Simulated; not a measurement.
**CdSe: spectra, masses and deformation potentials**

Aim: levels on a fine mesh, and what follows from them: optical spectra of independent particles, band edges or the Fermi surface. Runs: cell and atoms relaxed (PAW); reference run (PAW); unstrained (PAW); all lengths changed by -0.5 % (PAW); all lengths changed by +0.5 % (PAW); z strained by -0.5 %, x and y held (PAW); z strained by +0.5 %, x and y held (PAW); equal xy, yz and zx engineering shears of -0.5 % (PAW); equal xy, yz and zx engineering shears of +0.5 % (PAW); atom 1 moved by (0.010, 0.010, 0.010) Å (PAW); atom 1 moved by (-0.010, -0.010, -0.010) Å (PAW).

Program: an electronic-structure code. Level of theory: DFT r²SCAN, frozen-core PAW, scalar-relativistic unless said. These are calculated values, not measurements.

## 1. The system as given

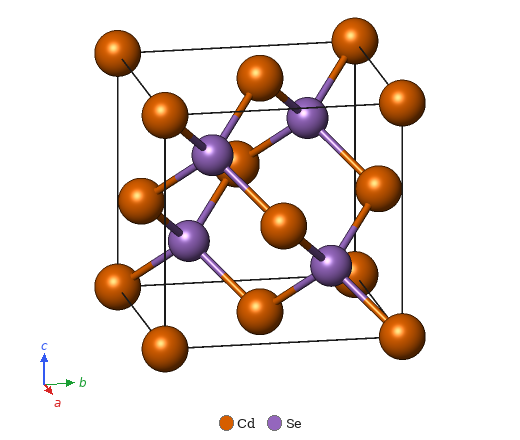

The starting structure, seen slightly off an axis (cadmium orange, selenium purple). Atoms on the faces are drawn again on the opposite ones. The cell drawn here is the conventional one.

As a file:

```
Cd Se
1.0
     0.00000    3.07027    3.07027
     3.07027    0.00000    3.07027
     3.07027    3.07027    0.00000
Cd Se
1 1
Direct
  0.00000 0.00000 0.00000
  0.75000 0.75000 0.75000
```

Cartesian axes are those of the input's lattice vectors. The structure goes back to a database entry.

## 2. Cell and atoms relaxed, PAW

input.yaml

```yaml
crystal:
  lattice:
    - [0.0, 3.0702711986, 3.0702711986]
    - [3.0702711986, 0.0, 3.0702711986]
    - [3.0702711986, 3.0702711986, 0.0]
  atoms:
    - { symbol: Cd, position: [0.0, 0.0, 0.0] }
    - { symbol: Se, position: [0.75, 0.75, 0.75] }
kpoints:
  mp_grid: { grid: [10, 10, 10] }
scf:
  occupations: { method: fermi_dirac, width: 0.08 }
hamiltonian:
  xc: r2scan
  pseudopotentials: { kind: paw }
relax:
  f_tol: 0.002
  max_steps: 80
  cell: {}
output:
  forces: true
  stress: true
```

Command:

```bash
> dft run input.yaml --threads 1 --pin off --max-ram 3072MiB --backend cpu --events-out ev --progress --plain --runs-dir out
```

Output:

```text
Engine: dft
Pseudopotentials: kind: paw
Pseudopotential: Cd, paw, valence charge 20, recommended cutoff 500 eV (meta_gga), Cd.paw
Pseudopotential: Se, paw, valence charge 16, recommended cutoff 500 eV (meta_gga), Se.paw
Functional definition: r2SCAN
  parameter k0 = 0.174
  parameter k1 = 0.065
  parameter a1 = 4.9479
  exchange = r2scan_x(k0 = k0, k1 = k1, a1 = a1)
  correlation = r2scan_c
Crystal: 2 atoms, lattice volume = 57.884 Å³
Basis set: ecut = 500 eV, 1459 PW (Γ), exchange–correlation on 128×128×128 points (64 copies of the dense FFT grid, shifted against one another)
Bands: 22, of which v1, the nominal top of the filled ones, is band 18 counted from 1 (17 counted from 0)
Symmetry: 24 space group operations
Space group: F-43m (ITA 216), of the structure as read, at distance tolerance 3.9e-5 Å
k-points: 47 of 1000 (time reversal used)
Non-local potential: Cd, projectors of the file, l = 0: 3, l = 1: 2, l = 2: 2, l = 3: 1
Non-local potential: Se, projectors of the file, l = 0: 2, l = 1: 2, l = 2: 3, l = 3: 1
PAW form: soft (Blöchl's): semilocal exchange-correlation on the pseudo side does not see the compensation charge
PAW frozen core: Cd, regenerated for the run's functional (the file was generated under x = pbe(κ = 0.804, μ = 0.2195149727645171), c = pbe(β = 0.06672455060314922))
PAW frozen core: Se, regenerated for the run's functional (the file was generated under x = pbe(κ = 0.804, μ = 0.2195149727645171), c = pbe(β = 0.06672455060314922))
PAW one-centre angular grid: Cd, 590 points (default); XC on 160 Gauss nodes
PAW one-centre angular grid: Se, 590 points (default); XC on 160 Gauss nodes
Initial density: superposition of atomic densities (neutral atoms: chi_scale 0, normalization atom), corrected by the library's trained network
Initial wavefunctions: pseudopotential atomic-orbital guess
Functional: x = r2scan, c = r2scan; τ floored in thin density (d = 2e-4 eV/Å³)
SCF iter   1: F=—  HF=-13747.827816 eV  |F-HF|=—  |Δ(HF+E_count)|=         —  Δρ=5.13e-3  dr2=9.33e-3  dr2_τ=1.49e-2  ethr=1.77e-3  ⟨swp⟩=5.8  Hψ=4436  notcnv=0
preconditioner: auto → none  [insulator: Δε(μ)=1.038 eV  Ē_g=12.723 eV  σ=0.080 eV  W_gap=0.99  n_scr=14 (ndim 8)  ℏωp=20.7 eV  f_vac=0.216  D(μ)=0.00/eV (n_scr^D=0)  ε∞_Penn≈3.6]
SCF iter   2: F=—  HF=-13747.835403 eV  |F-HF|=—  |Δ(HF+E_count)|=   7.59e-3  Δρ=2.45e-3  dr2=1.31e-3  dr2_τ=4.22e-4  ethr=2.59e-5  ⟨swp⟩=2.0  Hψ=2256  notcnv=0
SCF iter   3: F=—  HF=-13747.836216 eV  |F-HF|=—  |Δ(HF+E_count)|=   8.13e-4  Δρ=8.67e-4  dr2=2.30e-4  dr2_τ=2.70e-5  ethr=3.64e-6  ⟨swp⟩=2.6  Hψ=1626  notcnv=0
SCF iter   4: F=—  HF=-13747.836308 eV  |F-HF|=—  |Δ(HF+E_count)|=   9.16e-5  Δρ=1.07e-4  dr2=5.94e-6  dr2_τ=3.80e-7  ethr=6.39e-7  ⟨swp⟩=2.0  Hψ=1457  notcnv=0
SCF iter   5: F=—  HF=-13747.836291 eV  |F-HF|=—  |Δ(HF+E_count)|=   1.67e-5  Δρ=3.40e-5  dr2=2.57e-7  dr2_τ=1.74e-8  ethr=1.65e-8  ⟨swp⟩=2.3  Hψ=1861  notcnv=0
SCF iter   6: F=-13747.836292 eV  HF=-13747.836292 eV  |F-HF|=4.50e-9  |Δ(HF+E_count)|=   2.70e-7  Δρ=8.38e-6  dr2=2.28e-8  dr2_τ=3.00e-9  ethr=2.78e-10  ⟨swp⟩=4.0  Hψ=3374  notcnv=0
SCF 1 converged in 6 iterations: F = -13747.836292 eV  dr2 = 2.28e-8
relax step   1: F+E_penalty+E_count = -13747.83629165 eV  Δ(F+E_penalty+E_count) = +0.000e0 eV  max|allowed force component| = 1.110e-16 eV/Å  Δτ_max = 0.0000 Å  P = -0.176 GPa  Ω = 57.884 Å³  (6 SCF iters, dr2 threshold 1.00e-7 eV, accepted)
Crystal: 2 atoms, lattice volume = 57.613 Å³
Initial density: handed on by an earlier stage of this run
Initial wavefunctions: those handed on with the density
iter 1 solved again at ethr=1.70e-7 eV; its pass at ethr=3.10e-3 eV (dr2=6.13e-5 eV) is discarded
SCF iter   1: F=—  HF=-13747.835750 eV  |F-HF|=—  |Δ(HF+E_count)|=         —  Δρ=2.37e-4  dr2=4.85e-5  dr2_τ=5.73e-4  ethr=1.70e-7  ⟨swp⟩=2.0  Hψ=5097  notcnv=0
automatic band count: iteration 1 solves 21 bands in place of 22: the levels show a gap, and the empty bands left out lie too high to hold charge; the band table lists the bands solved (type scf.n_extra_bands for more)
preconditioner: auto → none  [insulator: Δε(μ)=1.032 eV  Ē_g=12.047 eV  σ=0.080 eV  W_gap=0.99  n_scr=14 (ndim 8)  ℏωp=20.8 eV  f_vac=0.210  D(μ)=0.00/eV (n_scr^D=0)  ε∞_Penn≈4.0]
SCF iter   2: F=—  HF=-13747.836454 eV  |F-HF|=—  |Δ(HF+E_count)|=   7.04e-4  Δρ=1.45e-4  dr2=1.84e-5  dr2_τ=1.35e-6  ethr=1.35e-7  ⟨swp⟩=2.5  Hψ=1858  notcnv=0
SCF iter   3: F=—  HF=-13747.836449 eV  |F-HF|=—  |Δ(HF+E_count)|=   4.47e-6  Δρ=7.11e-5  dr2=3.19e-6  dr2_τ=8.22e-8  ethr=5.12e-8  ⟨swp⟩=2.0  Hψ=1242  notcnv=0
SCF iter   4: F=—  HF=-13747.836449 eV  |F-HF|=—  |Δ(HF+E_count)|=   7.15e-8  Δρ=2.88e-5  dr2=2.54e-7  dr2_τ=1.34e-8  ethr=8.87e-9  ⟨swp⟩=2.0  Hψ=1410  notcnv=0
SCF iter   5: F=-13747.836449 eV  HF=-13747.836449 eV  |F-HF|=3.51e-8  |Δ(HF+E_count)|=   9.67e-8  Δρ=7.83e-6  dr2=5.34e-8  dr2_τ=2.21e-9  ethr=2.14e-10  ⟨swp⟩=4.0  Hψ=3696  notcnv=0
SCF 2 converged in 5 iterations: F = -13747.836449 eV  dr2 = 5.34e-8
relax step   2: F+E_penalty+E_count = -13747.83644918 eV  Δ(F+E_penalty+E_count) = -1.575e-4 eV  max|allowed force component| = 1.850e-17 eV/Å  Δτ_max = 0.0000 Å  P = +0.066 GPa  Ω = 57.613 Å³  energy of the carried Pulay correction = +6.389e-5 eV  (5 SCF iters, dr2 threshold 7.71e-8 eV, accepted)
Crystal: 2 atoms, lattice volume = 57.687 Å³
iter 1 solved again at ethr=1.02e-8 eV; its pass at ethr=3.10e-3 eV (dr2=3.69e-6 eV) is discarded
SCF iter   1: F=—  HF=-13747.836395 eV  |F-HF|=—  |Δ(HF+E_count)|=         —  Δρ=6.02e-5  dr2=2.96e-6  dr2_τ=4.30e-5  ethr=1.02e-8  ⟨swp⟩=2.0  Hψ=5094  notcnv=0
automatic band count: iteration 1 solves 21 bands in place of 22: the levels show a gap, and the empty bands left out lie too high to hold charge; the band table lists the bands solved (type scf.n_extra_bands for more)
preconditioner: auto → none  [insulator: Δε(μ)=1.042 eV  Ē_g=12.036 eV  σ=0.080 eV  W_gap=0.99  n_scr=14 (ndim 8)  ℏωp=20.7 eV  f_vac=0.211  D(μ)=0.00/eV (n_scr^D=0)  ε∞_Penn≈4.0]
SCF iter   2: F=—  HF=-13747.836447 eV  |F-HF|=—  |Δ(HF+E_count)|=   5.26e-5  Δρ=3.96e-5  dr2=1.34e-6  dr2_τ=8.63e-8  ethr=8.22e-9  ⟨swp⟩=2.6  Hψ=1863  notcnv=0
SCF iter   3: F=—  HF=-13747.836447 eV  |F-HF|=—  |Δ(HF+E_count)|=   3.33e-7  Δρ=1.96e-5  dr2=2.53e-7  dr2_τ=4.76e-9  ethr=3.72e-9  ⟨swp⟩=2.0  Hψ=1162  notcnv=0
SCF iter   4: F=—  HF=-13747.836447 eV  |F-HF|=—  |Δ(HF+E_count)|=   1.60e-8  Δρ=7.41e-6  dr2=1.69e-8  dr2_τ=8.86e-10  ethr=7.02e-10  ⟨swp⟩=2.0  Hψ=1410  notcnv=0
SCF iter   5: F=-13747.836447 eV  HF=-13747.836447 eV  |F-HF|=2.78e-9  |Δ(HF+E_count)|=   6.37e-9  Δρ=2.14e-6  dr2=4.13e-9  dr2_τ=1.56e-10  ethr=3.04e-11  ⟨swp⟩=4.0  Hψ=3665  notcnv=0
SCF 3 converged in 5 iterations: F = -13747.836447 eV  dr2 = 4.13e-9
relax step   3: F+E_penalty+E_count = -13747.83644692 eV  Δ(F+E_penalty+E_count) = +2.264e-6 eV  max|allowed force component| = 2.313e-17 eV/Å  Δτ_max = 0.0000 Å  P = -0.000 GPa  Ω = 57.687 Å³  energy of the carried Pulay correction = +4.642e-5 eV  (5 SCF iters, dr2 threshold 1.10e-8 eV, accepted)
Initial wavefunctions: pseudopotential atomic-orbital guess (no wavefunctions were taken with the density)
iter 1 solved again at ethr=6.42e-8 eV; its pass at ethr=3.10e-3 eV (dr2=2.31e-5 eV) is discarded
SCF iter   1: F=—  HF=-13747.836402 eV  |F-HF|=—  |Δ(HF+E_count)|=         —  Δρ=5.79e-6  dr2=6.20e-9  dr2_τ=2.54e-8  ethr=6.42e-8  ⟨swp⟩=3.0  Hψ=7098  notcnv=0
preconditioner: auto → none  [insulator: Δε(μ)=1.040 eV  Ē_g=12.697 eV  σ=0.080 eV  W_gap=0.99  n_scr=14 (ndim 8)  ℏωp=20.7 eV  f_vac=0.211  D(μ)=0.00/eV (n_scr^D=0)  ε∞_Penn≈3.7]
SCF iter   2: F=—  HF=-13747.836401 eV  |F-HF|=—  |Δ(HF+E_count)|=   1.21e-6  Δρ=2.82e-6  dr2=6.83e-10  dr2_τ=5.81e-10  ethr=1.72e-11  ⟨swp⟩=2.0  Hψ=1880  notcnv=0
SCF iter   3: F=—  HF=-13747.836401 eV  |F-HF|=—  |Δ(HF+E_count)|=   1.06e-9  Δρ=8.96e-7  dr2=1.32e-10  dr2_τ=6.77e-11  ethr=1.90e-12  ⟨swp⟩=2.0  Hψ=1833  notcnv=0
SCF iter   4: F=-13747.836401 eV  HF=-13747.836401 eV  |F-HF|=1.82e-12  |Δ(HF+E_count)|=  1.13e-10  Δρ=1.85e-7  dr2=6.39e-12  dr2_τ=3.88e-12  ethr=1.00e-12  ⟨swp⟩=4.0  Hψ=4960  notcnv=0
SCF 4 converged in 4 iterations: F = -13747.836401 eV  dr2 = 6.39e-12
relax step   4: F+E_penalty+E_count = -13747.83640065 eV  Δ(F+E_penalty+E_count) = +4.627e-5 eV  max|allowed force component| = 1.388e-17 eV/Å  Δτ_max = 0.0000 Å  P = -0.001 GPa  Ω = 57.687 Å³  stress off target by 1.19e-3 GPa  SCF on the basis re-selected at this cell (its energy is not comparable with the rows above)  (4 SCF iters)
basis re-selected at this cell: Δ(F+E_penalty+E_count) = +4.627e-5 eV, ΔP = -0.001 GPa vs the last step (what re-selecting the basis moved, of the pressure what is left beyond the Pulay correction that the steps carried, after the strain that the cell walked since its last selection, with what the two solves' SCF thresholds leave and, on support functions, any second-order correction that the steps lacked; it is no measure of the basis error at this ecutwfc). This SCF's stress stands 1.19e-3 GPa from its target on what of the cell is left free (relax.cell.stress_tol is 5.00e-2 GPa) and its largest allowed force component is 1.39e-17 eV/Å (relax.f_tol is 2.00e-3 eV/Å): within both
SCF converged after 4 iterations
Free energy (F): -13747.836401 eV
Harris-Foulkes:  -13747.836401 eV  (|F-HF|=1.82e-12)
Internal energy: -13747.836386 eV  (E = F + TS)
E sigma→0 (E₀):  -13747.836393 eV
Entropy (-TS):   -0.000015 eV (-0.008 meV/atom)
Fermi energy:    7.447327 eV
--- Per-component energies (eV) ---
  E_band       = -938.693044
  E_kinetic    = 624.115229
  E_local      = -6437.617832  (includes V_loc(G=0)·N_el)
  E_nonlocal   = -560.668805
  E_hartree    = 3059.604276
  E_xc         = -266.544557
  E_vxc        = -351.533581  (∫ρ·V_xc dr)
  E_paw        = -6031.409327  (= ΣΔE_a)
  E_vpaw       = -354.720806  (= ΣTr[D̂ρ^β])
  E_aug_tail   = -0.000202  (compensation charges beyond the density's cutoff)
  E_vtau       = 22.524548  (kinetic-family band-sum trace: ∫τ·v_τ [+ j·A + Jᵃ·Aᵃ] dr)
  E_ewald      = -4132.985628
  E_core_change = -2.329541  (= ΣΔE_core)
  E_smearing   = -0.000015  (= −TS)
  E_closure    = 0.000000  (closes the sum)
  Σ components = -13747.836401   (vs F -13747.836401, Δ=0.00e0)
--- Forces (eV/Å), atoms counted from 1 ---
  atom   1  Cd     0.00000000    -0.00000000     0.00000000
  atom   2  Se     0.00000000     0.00000000    -0.00000000
  max |Σ_I F_I| component: 3.70e-17 eV/Å
--- Stress (GPa, compression-positive) ---
       -0.001189      -0.000000      -0.000000
       -0.000000      -0.001189       0.000000
       -0.000000       0.000000      -0.001189
  P = ⅓ Tr σ = -0.0012 GPa (-0.012 kbar)
--- Relaxed structure (3 steps of the walk, 3 accepted, 1 SCFs on fresh bases) ---
  F+E_penalty+E_count = -13747.83640065 eV   max|allowed force component| = 1.388e-17 eV/Å   (the final SCF, on the basis selected at the relaxed cell)
  cell:  # Å, volume = 57.6870 Å³
    - [-7.3882894476986025e-34, 3.066780248264168, 3.066780248264168]
    - [3.066780248264168, 2.8534083384215312e-33, 3.066780248264168]
    - [3.066780248264168, 3.066780248264168, 4.764172850757377e-33]
  atoms:
    - { symbol: Cd, position: [7.631947193262957e-34, -5.4364555349270375e-34, -9.618344407947837e-34] }
    - { symbol: Se, position: [0.75, 0.75, 0.75] }
```

Run time: 42 s. Hardware: 1 thread of Arm Neoverse V1, shared host; peak memory 0.53 GiB.

Step by step:

```tsv
step	energy from step 1 (eV/cell)	largest force component (eV/Å)	pressure (GPa)	volume (Å³)
1	0.0000	0.0000	-0.18	57.88
2	-0.0002	0.0000	0.07	57.61
3	-0.0002	0.0000	0.00	57.69
4	-0.0001	0.0000	0.00	57.69
```

Step 1 is the start. Step 4 repeats the geometry before on a plane-wave basis chosen anew for that cell, so the energy can jump there without any move; the table keeps such jumps.

| input's cell | before | after | change |
| --- | --- | --- | --- |
| a (Å) | 4.342 | 4.337 | -0.1 % |
| b (Å) | 4.342 | 4.337 | -0.1 % |
| c (Å) | 4.342 | 4.337 | -0.1 % |
| volume (Å³/atom) | 28.94 | 28.84 | -0.3 % |

(Part 1 of 3 ends here.)
